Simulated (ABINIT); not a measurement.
# FeS2 (Marcasite): G0W0 on several meshes in ABINIT, part 2 of 2

Aim: the GW shift of FeS2 (Marcasite) against the k mesh.

ABINIT 10.8.3; PBE and many-body steps on it, plane waves. Known limits of the many-body steps: not at the basis limit; no spin polarisation; d states lean on the start; coarse k mesh.

So far. Step 4 (4×2×4): The gap on the mesh goes from 0.83 eV to 0.57 eV, a correction of −0.26 eV. Step 5 (Empty states on the mesh, 2×2×2 mesh, 112 bands): On this mesh the gap is 0.923 eV.

The database entry behind the starting cell differs from later determinations by our own check (an axis about 0.6 % short against later determinations), so it need not match the best structure at ambient conditions.

### Step 7. 2×2×2

This step: G0W0 on PBE, plane waves, norm-conserving pseudopotentials.

File run.abi:

```
acell 3*1.0 Angstrom
rprim 
  4.440000000000 0.000000000000 0.000000000000
  0.000000000000 5.390000000000 0.000000000000
  0.000000000000 0.000000000000 3.370000000000
ntypat 2
znucl 26 16
natom 6
typat 1 1 2 2 2 2
xred 
  0.000000000000 0.000000000000 0.000000000000
  0.500000000000 0.500000000000 0.500000000000
  0.203000000000 0.375000000000 0.000000000000
  0.297000000000 0.875000000000 0.500000000000
  0.797000000000 0.625000000000 0.000000000000
  0.703000000000 0.125000000000 0.500000000000
pp_dirpath "pseudos"
pseudos "Fe.upf, S.upf"
ecut 41
ngkpt 2 2 2
nshiftk 1
shiftk 0 0 0
kptopt 1
chksymbreak 0
istwfk *1
occopt 1
irdwfk 1
optdriver 4
nband 102
gwcalctyp 0
ecutsigx 41
symsigma 1
nkptgw 3
kptgw 
  0.5000000000 0.0000000000 0.0000000000
  0.0000000000 0.5000000000 0.5000000000
  0.0000000000 0.0000000000 0.0000000000
bdgw 
  27 30
  27 30
  27 30
ecuteps 4.2
irdscr 1
ppmodel 1
indata_prefix "in"
outdata_prefix "out"
tmpdata_prefix "tmp"
```

Started as:

```bash
> OMP_NUM_THREADS=1 mpirun -n 8 abinit run.abi > log
```

Numbers of over 12 decimals in the logs are rounded to 6 here.

Output:

```text
.Version 10.8.3 of ABINIT. v10.8.2 released Aug 2026.

 Symmetries : space group Pn n m (# 58); Bravais oP (primitive ortho.)
[... echo of the input left out ...]
== DATASET  1 ==================================================================
-   mpi_nproc: 8, omp_nthreads: 1 (-1 if OMP is not activated)

--- !DatasetInfo
iteration_state: {dtset: 1, }
dimensions: {natom: 6, nkpt: 8, mband: 102, nsppol: 1, nspinor: 1, nspden: 1, mpw: 6852, }
cutoff_energies: {ecut:  41.0, pawecutdg:  -1.0, }
electrons: {nelect:   5.60000000E+01, charge:   0.00000000E+00, occopt:   1.00000000E+00, tsmear:   1.00000000E-02, }

 SIGMA: Calculation of the GW corrections

 Based on a program developped by R.W. Godby, V. Olevano, G. Onida, and L. Reining.
 Incorporated in ABINIT by V. Olevano, G.-M. Rignanese, and M. Torrent.
.Using double precision arithmetic ; gwpc =  8

[... cell and pseudopotentials left out ...]
--------------------------------------------------------------------------------

 ==== K-mesh for the wavefunctions ====
 Number of points in the irreducible wedge :     8
[... list of points left out ...]
 Together with  8 symmetry operations and time-reversal symmetry
 yields     8 points in the full Brillouin Zone.

 ==== Q-mesh for screening function ====
 Number of points in the irreducible wedge :     8
[... list of points left out ...]
 Together with  8 symmetry operations and time-reversal symmetry
 yields     8 points in the full Brillouin Zone.

 vcoul_init : cutoff-mode = AUXILIARY_FUNCTION
 q-points for optical limit:   1
     1)      0.000010    0.000020    0.000030
 setmesh: FFT mesh size selected  =    50x   60x   40
          total number of points  =       120000

 Number of electrons calculated from density =   56.0000; Expected =   56.0000
[...]
number of plane-waves for wavefunctions          6807
 number of bands                                   102
 number of q-points in IBZ                           8
 number of frequencies                               2
 number of real frequencies                          1
 number of imag frequencies                          1

 matrix elements of self-energy operator (all in [eV])

 Perturbative Calculation

--- !SelfEnergy_ee
iteration_state: {dtset: 1, }
kpoint     : [   0.500,    0.000,    0.000, ]
spin       : 1
KS_gap     :    1.870
QP_gap     :    2.149
Delta_QP_KS:    0.279
data: !SigmaeeData |
     Band     E0 <VxcDFT>   SigX SigC(E0)      Z dSigC/dE  Sig(E)    E-E0       E
       27   9.341 -22.730 -25.606   4.181   0.745  -0.342 -21.758   0.973  10.314
       28   9.341 -22.730 -25.606   4.181   0.745  -0.342 -21.758   0.973  10.314
       29  11.211 -21.892 -16.210  -4.013   0.750  -0.333 -20.640   1.252  12.463
[...]
--- !SelfEnergy_ee
iteration_state: {dtset: 1, }
kpoint     : [   0.000,    0.500,    0.500, ]
spin       : 1
KS_gap     :    1.171
QP_gap     :    1.552
Delta_QP_KS:    0.381
data: !SigmaeeData |
     Band     E0 <VxcDFT>   SigX SigC(E0)      Z dSigC/dE  Sig(E)    E-E0       E
[...]
--- !SelfEnergy_ee
iteration_state: {dtset: 1, }
kpoint     : [   0.000,    0.000,    0.000, ]
spin       : 1
KS_gap     :    1.658
QP_gap     :    1.007
Delta_QP_KS:   -0.651
data: !SigmaeeData |
     Band     E0 <VxcDFT>   SigX SigC(E0)      Z dSigC/dE  Sig(E)    E-E0       E
[...]
29  10.585 -13.279  -9.309  -3.200   0.792  -0.262 -12.669   0.610  11.195
       30  10.849 -26.678 -21.872  -2.654   0.729  -0.371 -25.109   1.569  12.418

== END DATASET(S) ==============================================================
================================================================================

 -outvars: echo values of variables after computation  --------
           etotal      0.0000000000E+00
            nband         102
             nkpt           8
          spgroup          58
 [... the other variables as echoed above ...]

 Calculation completed.
```

The job ended after 6.6 s (8 MPI ranks of Intel Xeon Platinum 8488C (Sapphire Rapids), shared host; peak memory 1.8 GiB).

Numbers from this step:

* G0W0 gap on the points computed: 0.843 eV
* starting gap on the mesh: 0.9230 eV
* k of the valence top: 0, 0.5, 0.5
* k of the conduction bottom: 0, 0, 0
* Z at the valence top: 0.714
* Z at the conduction bottom: 0.792
* least direct G0W0 gap on the computed points: 1.006 eV

Against G0W0 in ABINIT (4×2×4 mesh, 102 bands, screening to 114.3 eV, Godby-Needs plasmon pole), the gap moves by +0.271 eV.

### Step 8. Empty states on the mesh, 4×4×4 mesh, 112 bands

This step: DFT, PBE, plane waves, norm-conserving pseudopotentials.

Changes to run.abi since step 7:

```diff
@@ -19,3 +19,3 @@
 ecut 41
-ngkpt 2 2 2
+ngkpt 4 4 4
 nshiftk 1
@@ -24,22 +24,10 @@
 chksymbreak 0
+iscf -2
+irdden 1
 istwfk *1
-occopt 1
-irdwfk 1
-optdriver 4
-nband 102
-gwcalctyp 0
-ecutsigx 41
-symsigma 1
-nkptgw 3
-kptgw 
-  0.5000000000 0.0000000000 0.0000000000
-  0.0000000000 0.5000000000 0.5000000000
-  0.0000000000 0.0000000000 0.0000000000
-bdgw 
-  27 30
-  27 30
-  27 30
-ecuteps 4.2
-irdscr 1
-ppmodel 1
+nband 112
+nbdbuf 10
+tolwfr 1e-09
+nstep 60
+prtvol 0
 indata_prefix "in"
```

Output:

```text
.Version 10.8.3 of ABINIT. v10.8.2 released Aug 2026.

 Symmetries : space group Pn n m (# 58); Bravais oP (primitive ortho.)
[... echo of the input left out ...]
== DATASET  1 ==================================================================
-   mpi_nproc: 8, omp_nthreads: 1 (-1 if OMP is not activated)

--- !DatasetInfo
iteration_state: {dtset: 1, }
dimensions: {natom: 6, nkpt: 27, mband: 112, nsppol: 1, nspinor: 1, nspden: 1, mpw: 6852, }
cutoff_energies: {ecut:  41.0, pawecutdg:  -1.0, }
[...]
1.85020    1.85322    1.87916    1.89932    1.90726    1.92738    1.92832    1.97670
   2.00155    2.01318    2.04405    2.04740    2.07193    2.07699    2.08760    2.10886
 prteigrs : prtvol=0 or 1, do not print more k-points.

== END DATASET(S) ==============================================================
================================================================================

 -outvars: echo values of variables after computation  --------
            nband         112
             nkpt          27
          spgroup          58
 [... the other variables as echoed above ...]

 Calculation completed.
```

Run time: 88 s. Hardware: 8 MPI ranks; peak memory 0.97 GiB; 12 min of CPU time.

This step gave:

```yaml
gap: 0.8286 eV
k_of_the_valence_top: 0.25, 0, 0.25
k_of_the_conduction_bottom: 0, 0.5, 0.5
least_direct_gap: 1.126 eV
k_points_computed: 27
lowest_point_of_the_top_converged_band_above_the_valence_top: 41.85 eV
```

On this mesh the gap is 0.829 eV.

### Step 9. Screening, 4×4×4 mesh, 102 bands, screening to 114.3 eV

This step: RPA screening on PBE, plane waves, norm-conserving pseudopotentials.

Changes to run.abi since step 8:

```diff
@@ -24,10 +24,11 @@
 chksymbreak 0
-iscf -2
-irdden 1
 istwfk *1
-nband 112
-nbdbuf 10
-tolwfr 1e-09
-nstep 60
-prtvol 0
+occopt 1
+irdwfk 1
+optdriver 3
+nband 102
+ecuteps 4.2
+inclvkb 2
+awtr 1
+symchi 1
 indata_prefix "in"
```

Output:

```text
.Version 10.8.3 of ABINIT. v10.8.2 released Aug 2026.

 Symmetries : space group Pn n m (# 58); Bravais oP (primitive ortho.)
[... echo of the input left out ...]
== DATASET  1 ==================================================================
-   mpi_nproc: 8, omp_nthreads: 1 (-1 if OMP is not activated)

--- !DatasetInfo
iteration_state: {dtset: 1, }
dimensions: {natom: 6, nkpt: 27, mband: 102, nsppol: 1, nspinor: 1, nspden: 1, mpw: 6852, }
cutoff_energies: {ecut:  41.0, pawecutdg:  -1.0, }
[...]
--------------------------------------------------------------------------------
[... chi0 elements left out ...]
 For q-point:  0.000010 0.000020 0.000030
  dielectric constant =  19.5660
  dielectric constant without local fields =  20.2450

  Average fulfillment of the sum rule on Im[epsilon] for q-point    1 :     44.74  [%]
[... wings left out ...]
  q-point number  2        q = ( 0.250000, 0.000000, 0.000000) [r.l.u.]
--------------------------------------------------------------------------------
[... chi0 elements left out ...]
  Average fulfillment of the sum rule on Im[epsilon] for q-point    2 :     55.15  [%]

 [... 25 further q-points ...]
```

Wall time 5.1 min (8 MPI ranks); peak memory 9.2 GiB; 40 min of CPU time.

Numbers from this step:

* ε∞ with local fields, on this mesh, along the program's q direction: 19.57
* the same without local fields: 20.25
* plasma frequency: 30.94 eV
* plane waves in the screening matrix: 219

### Step 10. 4×4×4

This step: G0W0 on PBE, plane waves, norm-conserving pseudopotentials.

Changes to run.abi since step 9:

```diff
@@ -27,8 +27,21 @@
 irdwfk 1
-optdriver 3
+optdriver 4
 nband 102
+gwcalctyp 0
+ecutsigx 41
+symsigma 1
+nkptgw 4
+kptgw 
+  0.2500000000 0.0000000000 0.2500000000
+  0.0000000000 0.5000000000 0.5000000000
+  0.2500000000 0.2500000000 0.2500000000
+  0.0000000000 0.0000000000 0.0000000000
+bdgw 
+  27 30
+  27 30
+  27 30
+  27 30
 ecuteps 4.2
-inclvkb 2
-awtr 1
-symchi 1
+irdscr 1
+ppmodel 1
 indata_prefix "in"
```

Output:

```text
.Version 10.8.3 of ABINIT. v10.8.2 released Aug 2026.

 Symmetries : space group Pn n m (# 58); Bravais oP (primitive ortho.)
[... echo of the input left out ...]
== DATASET  1 ==================================================================
-   mpi_nproc: 8, omp_nthreads: 1 (-1 if OMP is not activated)

--- !DatasetInfo
iteration_state: {dtset: 1, }
dimensions: {natom: 6, nkpt: 27, mband: 102, nsppol: 1, nspinor: 1, nspden: 1, mpw: 6852, }
cutoff_energies: {ecut:  41.0, pawecutdg:  -1.0, }
[...]
Band     E0 <VxcDFT>   SigX SigC(E0)      Z dSigC/dE  Sig(E)    E-E0       E
[...]
29  10.585 -13.299  -9.743  -3.059   0.788  -0.269 -12.907   0.392  10.977
       30  10.849 -26.700 -22.327  -2.521   0.724  -0.382 -25.360   1.340  12.189

== END DATASET(S) ==============================================================
================================================================================

 -outvars: echo values of variables after computation  --------
           etotal      0.0000000000E+00
            nband         102
             nkpt          27
          spgroup          58
 [... the other variables as echoed above ...]

 Calculation completed.
```

Run time: 28 s. Hardware: 8 MPI ranks; peak memory 4.4 GiB; 3.7 min of CPU time.

This step gave:

```yaml
g0w0_gap_on_the_mesh: 0.5670 eV
starting_gap_on_the_mesh: 0.8286 eV
k_of_the_valence_top: 0.25, 0, 0.25
k_of_the_conduction_bottom: 0, 0, 0
least_direct_g0w0_gap_on_the_computed_points: 0.9670 eV
```

Against G0W0 in ABINIT (4×2×4 mesh, 102 bands, screening to 114.3 eV, Godby-Needs plasmon pole), the gap moves by −0.005 eV.

### Step 11. The runs together

Times are wall times on 8 MPI ranks of Intel Xeon Platinum 8488C (Sapphire Rapids), shared host, good to a factor of about two. A run's time includes the screening step that it read.

```tsv
run	mesh	bands	screening cutoff (eV)	DFT gap (eV)	gap on the mesh (eV)	direct (eV)	ε∞ used	time
4×2×4	4×2×4	102	114.3	0.829	0.572	0.981	19.40	2.4 min
2×2×2	2×2×2	102	114.3	0.923	0.843	1.006	18.06	35 s
4×4×4	4×4×4	102	114.3	0.829	0.567	0.967	19.57	5.5 min
```

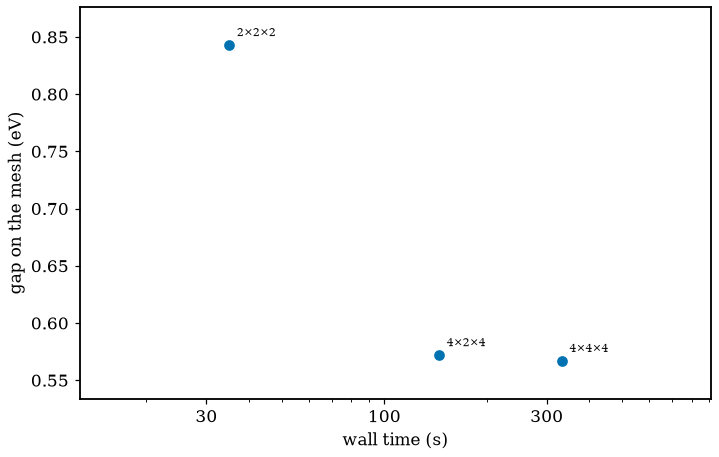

Result against wall time.

### Step 12. What came out

| Quantity | Value |
| --- | --- |
| 4×2×4 | 0.572 eV |
| 2×2×2 | 0.843 eV |
| 4×4×4 | 0.567 eV |
| known limits | not at the basis limit; no spin polarisation; d states lean on the start; coarse k mesh |

**Reading.** 2×2×2: +0.271 eV against 4×2×4, +0.094 eV of it in the start. 4×4×4: −0.005 eV against 4×2×4. Bands and cutoff are finite, so the gap is not at the basis limit. The miss can reach some tenths of an eV and take either sign; the mesh is an error of its own. The 4×2×4 mesh is coarse for this cell, which bears on the long-range parts of exchange and screening. The runs have no spin polarisation. For a closed low-spin shell that is the natural state; where a d or f shell is open it is a constraint, and the gap is then not the crystal's own. With d states at the gap, one-shot GW leans hard on its start.

[Paths, hosts, dates, memory and timing lines, banners, echoed tables and standing remarks are left out of the program output.]

[Logs are printed without paths, hosts, clocks, repeated set-up lines and the standing remarks that a program may print on its own settings, such as how far it seeks lower states.]

[Runs of the session that timed out or met a known fault of the program may be left out.]

[Hosts, paths, dates, database ids (printed as entryN), source tags and the programs' standing remarks are cut or masked in the printed files.]

[G0W0 gaps are taken among the corrected bands and points alone; a level outside them can change the order at an edge.]

[Where the unnamed code stands beside ABINIT at settings called matched, ABINIT's density can come from a denser mesh and the files from another edition; pairs whose starting gaps differed by over 0.03 eV were left out, so agreement reads better than it is.]
